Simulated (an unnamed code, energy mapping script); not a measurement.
# LaGdBr2O2 monolayer: energy mapping under LDA+U (4.5 eV), part 2 of 2

Wanted: the magnetic order of LaGdBr2O2 monolayer, its couplings and an estimate of its ordering temperature, by LDA+U (4.5 eV).

LDA with U = 4.5 eV on Gd f, ortho-atomic projectors; plane waves, U on orthogonalised atomic orbitals unless named otherwise, collinear spin, no spin–orbit coupling.

So far. Step 3 (Run 1 (parallel; cell A, 12 atoms)): The run ends ferromagnetic. Step 4 (Compensated +− start in cell A (12 atoms)): The run ends antiferromagnetic, 0.46 meV a magnetic atom below the parallel order of its cell.

### Step 5. Run 3 (parallel; cell B, 12 atoms)

A new cell needs its own zero of energy.

This run holds the same structure in another cell (a 4.035 → 5.706 Å, γ 90.0 → 45.0°).

Contents of input.yaml:

```yaml
crystal:
  lattice:
    - [4.034636, 4.034636, 0.0]
    - [0.0, 8.069272, 0.0]
    - [0.0, 0.0, 20.620559]
  atoms:
    - { symbol: La, position: [0.0, 0.0, 0.44147] }
    - { symbol: La, position: [0.0, 0.5, 0.44147] }
    - { symbol: Gd, position: [0.5, 0.0, 0.557087], spin: 7.0 }
    - { symbol: Gd, position: [0.5, 0.5, 0.557087], spin: 7.0 }
    - { symbol: Br, position: [0.5, 0.0, 0.363715] }
    - { symbol: Br, position: [0.5, 0.5, 0.363715] }
    - { symbol: O, position: [0.5, 0.75, 0.502741] }
    - { symbol: O, position: [0.5, 0.25, 0.502741] }
    - { symbol: O, position: [0.0, 0.25, 0.502741] }
    - { symbol: O, position: [0.0, 0.75, 0.502741] }
    - { symbol: Br, position: [0.0, 0.0, 0.636285] }
    - { symbol: Br, position: [0.0, 0.5, 0.636285] }
magnetization:
  spin_polarized: true
kpoints:
  mp_grid: { grid: [7, 7, 1] }
hamiltonian:
  xc: lda
  hubbard:
    sites:
      - { species: Gd, l: f, u_eff: 4.5 }
      - { site: 2, l: f, u_eff: 4.5, starting_ns: [{ spin: up, occupation_matrix: gd2_major }, { spin: down, occupation_matrix: gd2_minor }] }
      - { site: 3, l: f, u_eff: 4.5, starting_ns: [{ spin: up, occupation_matrix: gd2_major }, { spin: down, occupation_matrix: gd2_minor }] }
    projectors: ortho-atomic
    occupation_matrices:
      gd2_major:
        matrix:
          - [0.999, 0.0, 0.0, 0.0, 0.0, 0.0, 0.0]
          - [0.0, 0.999, 0.0, 0.0, 0.0, 0.0, 0.0]
          - [0.0, 0.0, 0.999, 0.0, 0.0, 0.0, 0.0]
          - [0.0, 0.0, 0.0, 0.998, 0.0, 0.0, 0.0]
          - [0.0, 0.0, 0.0, 0.0, 0.999, 0.0, 0.0]
          - [0.0, 0.0, 0.0, 0.0, 0.0, 0.999, 0.0]
          - [0.0, 0.0, 0.0, 0.0, 0.0, 0.0, 0.999]
      gd2_minor:
        matrix:
          - [0.008, 0.0, 0.0, 0.0, 0.0, 0.0, 0.0]
          - [0.0, 0.006, 0.0, 0.0, 0.0, -0.002, 0.0]
          - [0.0, 0.0, 0.006, 0.0, 0.0, 0.0, 0.002]
          - [0.0, 0.0, 0.0, 0.018, 0.0, 0.0, 0.0]
          - [0.0, 0.0, 0.0, 0.0, 0.01, 0.0, 0.0]
          - [0.0, -0.002, 0.0, 0.0, 0.0, 0.012, 0.0]
          - [0.0, 0.0, 0.002, 0.0, 0.0, 0.0, 0.012]
scf:
  occupations: { method: fermi_dirac, width: 0.05 }
output:
  eigenvalues: true
```

Run with:

```
$ dft run input.yaml --threads 4 --pin off --max-ram 8192MiB --backend cpu --events-out ev --progress --plain --runs-dir out
```

Numbers of over 12 decimals in the logs are rounded to 6 here.

The program printed:

```text
[...]
Crystal: 12 atoms, lattice volume = 671.335 Å³
Basis set: ecut = 420 eV, 13177 PW (Γ)
Bands: 75, of which v1, the nominal top of the filled ones, is band 55 counted from 1 (54 counted from 0)
Symmetry: 16 space group operations
[...]
k-points: 10 of 49
[...]
Starting moments: Σ|m| = 14 μB on 2 of 12 sites
[...]
k-point 1 ↑: bands = [... 51 lower, -2.8819, -2.7267, -2.6986, -2.5629, -2.5019, -2.3757, -2.3736, -2.0116, ... 16 higher]
  k-point 2 ↑: bands = [... 51 lower, -2.9625, -2.7525, -2.7493, -2.7205, -2.5238, -2.4808, -2.2699, -2.2272, ... 16 higher]
  k-point 9 ↓: bands = [... 51 lower, 2.5328, 2.5981, 2.5996, 2.6413, 2.6438, 2.6720, 2.6743, 2.7168, ... 16 higher]
Occupation matrices written to <dir>
[key lines of the parts left out:]
SCF converged after 15 iterations
Magnetization: 14.0000 μB (62.0000 up, 48.0000 down)
Free energy (F): -43426.976431 eV
Fermi energy:    0.130577 eV
```

It took 69 s on 4 threads of Arm Neoverse V1, shared host; peak memory 2 GiB.

The run ends ferromagnetic. For each magnetic atom its energy differs from the parallel run of the first cell by 0.10 meV, an error that one common reference would have brought in.

### Step 6. Run 4 (compensated +−; cell B, 12 atoms)

This order reverses 4 of the 4 neighbours at 4.04 Å and 0 of the 4 neighbours at 5.71 Å, counted for an average magnetic atom.

Edit input.yaml of step 5 so:

```diff
@@ -9,3 +9,3 @@
     - { symbol: Gd, position: [0.5, 0.0, 0.557087], spin: 7.0 }
-    - { symbol: Gd, position: [0.5, 0.5, 0.557087], spin: 7.0 }
+    - { symbol: Gd, position: [0.5, 0.5, 0.557087], spin: -7.0 }
     - { symbol: Br, position: [0.5, 0.0, 0.363715] }
@@ -28,3 +28,3 @@
       - { site: 2, l: f, u_eff: 4.5, starting_ns: [{ spin: up, occupation_matrix: gd2_major }, { spin: down, occupation_matrix: gd2_minor }] }
-      - { site: 3, l: f, u_eff: 4.5, starting_ns: [{ spin: up, occupation_matrix: gd2_major }, { spin: down, occupation_matrix: gd2_minor }] }
+      - { site: 3, l: f, u_eff: 4.5, starting_ns: [{ spin: up, occupation_matrix: gd2_minor }, { spin: down, occupation_matrix: gd2_major }] }
     projectors: ortho-atomic
```

The program printed:

```text
[...]
Crystal: 12 atoms, lattice volume = 671.335 Å³
Basis set: ecut = 420 eV, 13177 PW (Γ)
Bands: 75, of which v1, the nominal top of the filled ones, is band 55 counted from 1 (54 counted from 0)
Symmetry: 8 space group operations
[...]
k-points: 10 of 49
[...]
Starting moments: Σ|m| = 14 μB on 2 of 12 sites
[...]
k-point 1 ↑: bands = [... 51 lower, -2.0187, -1.9555, -1.9504, -1.9142, 2.1132, 2.5651, 2.6232, 2.6447, ... 16 higher]
  k-point 2 ↑: bands = [... 51 lower, -2.2625, -2.0286, -1.9692, -1.9309, 2.3599, 2.5956, 2.6496, 2.6506, ... 16 higher]
  k-point 9 ↓: bands = [... 51 lower, -2.2209, -2.1682, -2.0687, -1.9851, 2.4662, 2.5201, 2.5348, 2.5385, ... 16 higher]
Occupation matrices written to <dir>
[key lines of the parts left out:]
SCF converged after 13 iterations
Magnetization: 0.0000 μB (55.0000 up, 55.0000 down)
Free energy (F): -43426.977826 eV
Fermi energy:    0.130767 eV
```

The job ended after 32 s (4 threads; peak memory 1.9 GiB; 2.1 min of CPU time).

The run ends antiferromagnetic, 0.70 meV a magnetic atom below the parallel order of its cell.

### Step 7. Order 5: parallel, cell C of 18 atoms

A new cell needs its own zero of energy.

Contents of input.yaml:

```yaml
crystal:
  lattice:
    - [4.034636, 4.034636, 0.0]
    - [0.0, 12.103908, 0.0]
    - [0.0, 0.0, 20.620559]
  atoms:
    - { symbol: La, position: [0.0, 0.0, 0.44147] }
    - { symbol: La, position: [0.0, 0.333333333, 0.44147] }
    - { symbol: La, position: [0.0, 0.666666667, 0.44147] }
    - { symbol: Gd, position: [0.5, 0.0, 0.557087], spin: 7.0 }
    - { symbol: Gd, position: [0.5, 0.333333333, 0.557087], spin: 7.0 }
    - { symbol: Gd, position: [0.5, 0.666666667, 0.557087], spin: 7.0 }
    - { symbol: Br, position: [0.5, 0.0, 0.363715] }
    - { symbol: Br, position: [0.5, 0.333333333, 0.363715] }
    - { symbol: Br, position: [0.5, 0.666666667, 0.363715] }
    - { symbol: O, position: [0.5, 0.833333333, 0.502741] }
    - { symbol: O, position: [0.5, 0.166666667, 0.502741] }
    - { symbol: O, position: [0.5, 0.5, 0.502741] }
    - { symbol: O, position: [0.0, 0.166666667, 0.502741] }
    - { symbol: O, position: [0.0, 0.5, 0.502741] }
    - { symbol: O, position: [0.0, 0.833333333, 0.502741] }
    - { symbol: Br, position: [0.0, 0.0, 0.636285] }
    - { symbol: Br, position: [0.0, 0.333333333, 0.636285] }
    - { symbol: Br, position: [0.0, 0.666666667, 0.636285] }
magnetization:
  spin_polarized: true
kpoints:
  mp_grid: { grid: [7, 7, 1] }
hamiltonian:
  xc: lda
  hubbard:
    sites:
      - { species: Gd, l: f, u_eff: 4.5 }
      - { site: 3, l: f, u_eff: 4.5, starting_ns: [{ spin: up, occupation_matrix: gd2_major }, { spin: down, occupation_matrix: gd2_minor }] }
      - { site: 4, l: f, u_eff: 4.5, starting_ns: [{ spin: up, occupation_matrix: gd2_major }, { spin: down, occupation_matrix: gd2_minor }] }
      - { site: 5, l: f, u_eff: 4.5, starting_ns: [{ spin: up, occupation_matrix: gd2_major }, { spin: down, occupation_matrix: gd2_minor }] }
    projectors: ortho-atomic
    occupation_matrices:
      gd2_major:
        matrix:
          - [0.999, 0.0, 0.0, 0.0, 0.0, 0.0, 0.0]
          - [0.0, 0.999, 0.0, 0.0, 0.0, 0.0, 0.0]
          - [0.0, 0.0, 0.999, 0.0, 0.0, 0.0, 0.0]
          - [0.0, 0.0, 0.0, 0.998, 0.0, 0.0, 0.0]
          - [0.0, 0.0, 0.0, 0.0, 0.999, 0.0, 0.0]
          - [0.0, 0.0, 0.0, 0.0, 0.0, 0.999, 0.0]
          - [0.0, 0.0, 0.0, 0.0, 0.0, 0.0, 0.999]
      gd2_minor:
        matrix:
          - [0.008, 0.0, 0.0, 0.0, 0.0, 0.0, 0.0]
          - [0.0, 0.006, 0.0, 0.0, 0.0, -0.002, 0.0]
          - [0.0, 0.0, 0.006, 0.0, 0.0, 0.0, 0.002]
          - [0.0, 0.0, 0.0, 0.018, 0.0, 0.0, 0.0]
          - [0.0, 0.0, 0.0, 0.0, 0.01, 0.0, 0.0]
          - [0.0, -0.002, 0.0, 0.0, 0.0, 0.012, 0.0]
          - [0.0, 0.0, 0.002, 0.0, 0.0, 0.0, 0.012]
scf:
  occupations: { method: fermi_dirac, width: 0.05 }
output:
  eigenvalues: true
```

The program printed:

```text
[...]
Crystal: 18 atoms, lattice volume = 1007.002 Å³
Basis set: ecut = 420 eV, 19673 PW (Γ)
Bands: 112, of which v1, the nominal top of the filled ones, is band 83 counted from 1 (82 counted from 0)
Symmetry: 12 space group operations
[...]
k-points: 16 of 49
[...]
Starting moments: Σ|m| = 21 μB on 3 of 18 sites
[...]
k-point 1 ↑: bands = [... 79 lower, -2.7490, -2.7380, -2.6931, -2.5558, -2.4134, -2.3691, -2.3492, -2.2688, ... 25 higher]
  k-point 2 ↑: bands = [... 79 lower, -2.7266, -2.6986, -2.6248, -2.5975, -2.5629, -2.4085, -2.3736, -2.3165, ... 25 higher]
  k-point 15 ↓: bands = [... 79 lower, 2.6173, 2.6300, 2.6472, 2.6561, 2.6662, 2.6769, 2.6800, 2.6857, ... 25 higher]
Occupation matrices written to <dir>
[key lines of the parts left out:]
SCF converged after 14 iterations
Magnetization: 21.0000 μB (93.0000 up, 72.0000 down)
Free energy (F): -65140.464741 eV
Fermi energy:    0.131042 eV
```

The job ended after 4.5 min (4 threads; peak memory 4.7 GiB; 17 min of CPU time).

The run ends ferromagnetic. For each magnetic atom its energy differs from the parallel run of the first cell by 0.07 meV, an error that one common reference would have brought in.

### Step 8. Uncompensated ++− start in cell C (18 atoms)

This order reverses 2.67 of the 4 neighbours at 4.04 Å and 1.33 of the 4 neighbours at 5.71 Å, counted for an average magnetic atom.

Edit input.yaml of step 7 so:

```diff
@@ -11,3 +11,3 @@
     - { symbol: Gd, position: [0.5, 0.333333333, 0.557087], spin: 7.0 }
-    - { symbol: Gd, position: [0.5, 0.666666667, 0.557087], spin: 7.0 }
+    - { symbol: Gd, position: [0.5, 0.666666667, 0.557087], spin: -7.0 }
     - { symbol: Br, position: [0.5, 0.0, 0.363715] }
@@ -35,3 +35,3 @@
       - { site: 4, l: f, u_eff: 4.5, starting_ns: [{ spin: up, occupation_matrix: gd2_major }, { spin: down, occupation_matrix: gd2_minor }] }
-      - { site: 5, l: f, u_eff: 4.5, starting_ns: [{ spin: up, occupation_matrix: gd2_major }, { spin: down, occupation_matrix: gd2_minor }] }
+      - { site: 5, l: f, u_eff: 4.5, starting_ns: [{ spin: up, occupation_matrix: gd2_minor }, { spin: down, occupation_matrix: gd2_major }] }
     projectors: ortho-atomic
```

The program printed:

```text
[...]
Crystal: 18 atoms, lattice volume = 1007.002 Å³
Basis set: ecut = 420 eV, 19673 PW (Γ)
Bands: 112, of which v1, the nominal top of the filled ones, is band 83 counted from 1 (82 counted from 0)
Symmetry: 4 space group operations
[...]
k-points: 16 of 49
[...]
Starting moments: Σ|m| = 21 μB on 3 of 18 sites
[...]
k-point 1 ↑: bands = [... 79 lower, -2.2884, -2.1699, -1.9992, -1.9605, -1.9503, -1.9346, -1.8846, 2.0528, ... 25 higher]
  k-point 2 ↑: bands = [... 79 lower, -2.3269, -2.1354, -2.1106, -1.9875, -1.9451, -1.9438, -1.9298, 2.1858, ... 25 higher]
  k-point 15 ↓: bands = [... 79 lower, 2.5040, 2.5406, 2.5551, 2.5699, 2.5849, 2.6215, 2.6330, 2.6508, ... 25 higher]
Occupation matrices written to <dir>
[key lines of the parts left out:]
SCF converged after 14 iterations
Magnetization: 7.0000 μB (86.0000 up, 79.0000 down)
Free energy (F): -65140.466263 eV
Fermi energy:    0.130848 eV
```

It took 4.1 min on 4 threads; peak memory 4.8 GiB; 16 min of CPU time.

The run ends ferrimagnetic, 0.51 meV a magnetic atom below the parallel order of its cell.

### Step 9. Parallel start in cell D (18 atoms)

A new cell needs its own zero of energy.

This run holds the same structure in another cell (a 5.706 → 4.035 Å, γ 45.0 → 90.0°).

Edit input.yaml of step 8 so:

```diff
@@ -2,3 +2,3 @@
   lattice:
-    - [4.034636, 4.034636, 0.0]
+    - [4.034636, 0.0, 0.0]
     - [0.0, 12.103908, 0.0]
@@ -9,11 +9,11 @@
     - { symbol: La, position: [0.0, 0.666666667, 0.44147] }
-    - { symbol: Gd, position: [0.5, 0.0, 0.557087], spin: 7.0 }
-    - { symbol: Gd, position: [0.5, 0.333333333, 0.557087], spin: 7.0 }
-    - { symbol: Gd, position: [0.5, 0.666666667, 0.557087], spin: -7.0 }
-    - { symbol: Br, position: [0.5, 0.0, 0.363715] }
-    - { symbol: Br, position: [0.5, 0.333333333, 0.363715] }
-    - { symbol: Br, position: [0.5, 0.666666667, 0.363715] }
-    - { symbol: O, position: [0.5, 0.833333333, 0.502741] }
-    - { symbol: O, position: [0.5, 0.166666667, 0.502741] }
-    - { symbol: O, position: [0.5, 0.5, 0.502741] }
+    - { symbol: Gd, position: [0.5, 0.166666667, 0.557087], spin: 7.0 }
+    - { symbol: Gd, position: [0.5, 0.5, 0.557087], spin: 7.0 }
+    - { symbol: Gd, position: [0.5, 0.833333333, 0.557087], spin: 7.0 }
+    - { symbol: Br, position: [0.5, 0.166666667, 0.363715] }
+    - { symbol: Br, position: [0.5, 0.5, 0.363715] }
+    - { symbol: Br, position: [0.5, 0.833333333, 0.363715] }
+    - { symbol: O, position: [0.5, 0.0, 0.502741] }
+    - { symbol: O, position: [0.5, 0.333333333, 0.502741] }
+    - { symbol: O, position: [0.5, 0.666666667, 0.502741] }
     - { symbol: O, position: [0.0, 0.166666667, 0.502741] }
@@ -27,3 +27,3 @@
 kpoints:
-  mp_grid: { grid: [7, 7, 1] }
+  mp_grid: { grid: [7, 3, 1] }
 hamiltonian:
@@ -35,3 +35,3 @@
       - { site: 4, l: f, u_eff: 4.5, starting_ns: [{ spin: up, occupation_matrix: gd2_major }, { spin: down, occupation_matrix: gd2_minor }] }
-      - { site: 5, l: f, u_eff: 4.5, starting_ns: [{ spin: up, occupation_matrix: gd2_minor }, { spin: down, occupation_matrix: gd2_major }] }
+      - { site: 5, l: f, u_eff: 4.5, starting_ns: [{ spin: up, occupation_matrix: gd2_major }, { spin: down, occupation_matrix: gd2_minor }] }
     projectors: ortho-atomic
```

The program printed:

```text
[...]
Crystal: 18 atoms, lattice volume = 1007.002 Å³
Basis set: ecut = 420 eV, 19681 PW (Γ)
Bands: 112, of which v1, the nominal top of the filled ones, is band 83 counted from 1 (82 counted from 0)
Symmetry: 12 space group operations
[...]
k-points: 8 of 21
[...]
Starting moments: Σ|m| = 21 μB on 3 of 18 sites
[...]
k-point 1 ↑: bands = [... 79 lower, -2.7482, -2.6533, -2.5297, -2.4803, -2.3705, -2.3541, -2.2022, -2.1876, ... 25 higher]
  k-point 2 ↑: bands = [... 79 lower, -2.8574, -2.6907, -2.6907, -2.6059, -2.3976, -2.1868, -2.1868, -2.1769, ... 25 higher]
  k-point 7 ↓: bands = [... 79 lower, 2.6304, 2.6324, 2.6515, 2.6677, 2.6797, 2.6952, 2.6966, 2.7056, ... 25 higher]
Occupation matrices written to <dir>
[key lines of the parts left out:]
SCF converged after 14 iterations
Magnetization: 21.0000 μB (93.0000 up, 72.0000 down)
Free energy (F): -65140.464934 eV
Fermi energy:    0.127726 eV
```

It took 2.4 min on 4 threads; peak memory 3.3 GiB; 8.7 min of CPU time.

The run ends ferromagnetic. For each magnetic atom its energy differs from the parallel run of the first cell by 0.01 meV, an error that one common reference would have brought in.

### Step 10. Order 8: uncompensated ++−, cell D of 18 atoms

This order reverses 1.33 of the 4 neighbours at 4.04 Å and 2.67 of the 4 neighbours at 5.71 Å, counted for an average magnetic atom.

Edit input.yaml of step 9 so:

```diff
@@ -11,3 +11,3 @@
     - { symbol: Gd, position: [0.5, 0.5, 0.557087], spin: 7.0 }
-    - { symbol: Gd, position: [0.5, 0.833333333, 0.557087], spin: 7.0 }
+    - { symbol: Gd, position: [0.5, 0.833333333, 0.557087], spin: -7.0 }
     - { symbol: Br, position: [0.5, 0.166666667, 0.363715] }
@@ -35,3 +35,3 @@
       - { site: 4, l: f, u_eff: 4.5, starting_ns: [{ spin: up, occupation_matrix: gd2_major }, { spin: down, occupation_matrix: gd2_minor }] }
-      - { site: 5, l: f, u_eff: 4.5, starting_ns: [{ spin: up, occupation_matrix: gd2_major }, { spin: down, occupation_matrix: gd2_minor }] }
+      - { site: 5, l: f, u_eff: 4.5, starting_ns: [{ spin: up, occupation_matrix: gd2_minor }, { spin: down, occupation_matrix: gd2_major }] }
     projectors: ortho-atomic
```

The program printed:

```text
[...]
Crystal: 18 atoms, lattice volume = 1007.002 Å³
Basis set: ecut = 420 eV, 19681 PW (Γ)
Bands: 112, of which v1, the nominal top of the filled ones, is band 83 counted from 1 (82 counted from 0)
Symmetry: 4 space group operations
[...]
k-points: 8 of 21
[...]
Starting moments: Σ|m| = 21 μB on 3 of 18 sites
[...]
k-point 1 ↑: bands = [... 79 lower, -2.1877, -2.0643, -1.9907, -1.9559, -1.9335, -1.9206, -1.8822, 2.1229, ... 25 higher]
  k-point 2 ↑: bands = [... 79 lower, -2.1967, -2.1803, -2.1464, -2.0322, -2.0155, -1.9348, -1.8930, 2.1857, ... 25 higher]
  k-point 7 ↓: bands = [... 79 lower, 2.5482, 2.5611, 2.5863, 2.6037, 2.6145, 2.6197, 2.6445, 2.6606, ... 25 higher]
Occupation matrices written to <dir>
[key lines of the parts left out:]
SCF converged after 16 iterations
Magnetization: 7.0000 μB (86.0000 up, 79.0000 down)
Free energy (F): -65140.465865 eV
Fermi energy:    0.127253 eV
```

Wall time 2.5 min (4 threads); peak memory 3.4 GiB; 9.6 min of CPU time.

The run ends ferrimagnetic, 0.31 meV a magnetic atom below the parallel order of its cell.

### Step 11. Mapping onto a Heisenberg model

Each energy difference is a sum of couplings weighted by the pairs that the order reverses. A few near shells are fitted to the differences by least squares. Energies are those extrapolated to zero occupation width, not the free energies F.

The orders that converged (zero: parallel moments in the same cell):

```csv
order,atoms,energy (meV a magnetic atom),moments (μB),moments kept as typed,"opposed neighbours at 4.04, 5.71 Å"
parallel in cell A,12,0.00,6.85,yes,"0, 0"
compensated +− in cell A,12,-0.46,6.85,yes,"2, 4"
parallel in cell B,12,0.00,6.85,yes,"0, 0"
compensated +− in cell B,12,-0.70,6.85,yes,"4, 0"
parallel in cell C,18,0.00,6.85,yes,"0, 0"
uncompensated ++− in cell C,18,-0.51,6.85,yes,"2.67, 1.33"
parallel in cell D,18,0.00,6.85,yes,"0, 0"
uncompensated ++− in cell D,18,-0.31,6.85,yes,"1.33, 2.67"
```

Couplings from the energies, with E = −Σ J e·e over ordered pairs:

```csv
pair,distance (Å),neighbours,J (meV)
Gd–Gd,4.04,4,-0.0873
Gd–Gd,5.71,4,-0.0145
```

Adding the shell at 8.07 Å gives -0.087, -0.014 and -7.1e-4 meV and a mean-field temperature of 2.23 K.

Limits of this fit: couplings between layers, chains or clusters are absent from the fit or under 2 % of the largest, so temperatures below mark short-range order.

In mean field these couplings order at 2.25 K, and give a Curie–Weiss temperature of -3.15 K.

### Step 12. Ordering temperature by Monte Carlo

Mean field ignores fluctuations and overstates the ordering temperature, so the model is also sampled. The heat capacity peaks where order sets in.

Classical unit spins with these couplings on 26×18×1 copies of a cell that holds the lowest order (936 spins), heat-bath sweeps, cooled from random directions, 1405 sweeps to settle and 4215 measured at each temperature, averaged over 4 runs.

```csv
T (K),heat capacity (k_B a spin)
0.271,1.03
0.463,1.09
0.751,1.23
0.943,1.55
1.04,1.58
1.14,1.48
1.42,1.10
1.62,0.82
1.81,0.67
2.00,0.55
2.29,0.43
2.48,0.37
```

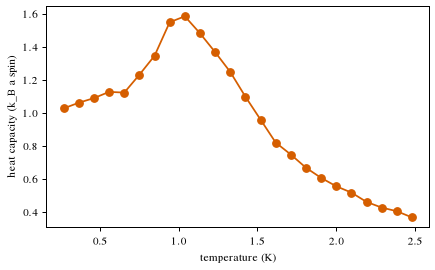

Heat capacity against temperature.

The smoothed heat capacity has a broad peak at 1 K. An isotropic layer has no long-range order above 0 K, so no order parameter is shown.

### Step 13. Against another level

The first set of orders, under LDA+U (1.5 eV), took 59 min of CPU time summed over its finished orders (seed run apart), these 65 min.

```csv
quantity,this set,first set
"J at 4.04 Å, meV",-0.0873,-0.172
"J at 5.71 Å, meV",-0.0145,-0.00955
"ordering temperature, mean field, K",2.25,5.02
"heat-capacity peak, Monte Carlo, K",1,2.5
```

The coupling that led in the first set goes from -0.172 to -0.0873 meV.

### Step 14. Outcome

```yaml
lowest_order_tried: compensated +− in cell B
largest_fitted_value_gd_gd_at_4p04_a: -0.0873 meV
ordering_temperature_mean_field: 2.25 K
heat_capacity_peak_monte_carlo: 1 K
```

In words: Of the orders tried, LaGdBr2O2 monolayer prefers the order “compensated +− in cell B” under LDA+U (4.5 eV), with 4 of 4 neighbours at 4.04 Å and 0 of 4 neighbours at 5.71 Å opposed. The margin is only 0.70 meV a magnetic atom, within reach of the numerical errors of such runs. The next opposed order lies only 0.19 meV higher, so the two are not resolved. The largest fitted coupling is the Gd–Gd pair at 4.04 Å, antiferromagnetic at -0.087 meV. The orders also reverse pairs at 8.07 Å, which are not fitted, so the fitted values hold their part too. With 4 differences for 2 couplings the fit misses by 0.0030 meV at most, a small part of the spread. Moments change by under 0.1 % against the parallel run of the same cell, so their size stays put. The fitted couplings above 2 % of the largest link the moments within layers only, where isotropic couplings give no order above 0 K. The peak at 1 K marks where short-range order sets in on this finite lattice; real ordering needs anisotropy.

[Logs and program files are shortened in this print: banners, set-up blocks, solver, clock and traceback lines can be left out without a mark of their own.]

[Logs are printed without paths, hosts, clocks, repeated set-up lines and the standing remarks that a program may print on its own settings, such as how far it seeks lower states.]

[Hosts, paths, dates, database ids (printed as entryN), source tags and the programs' standing remarks are cut or masked in the printed files.]

[Where a cell is said to come from a database of computed structures, the database is the Materials Project.]
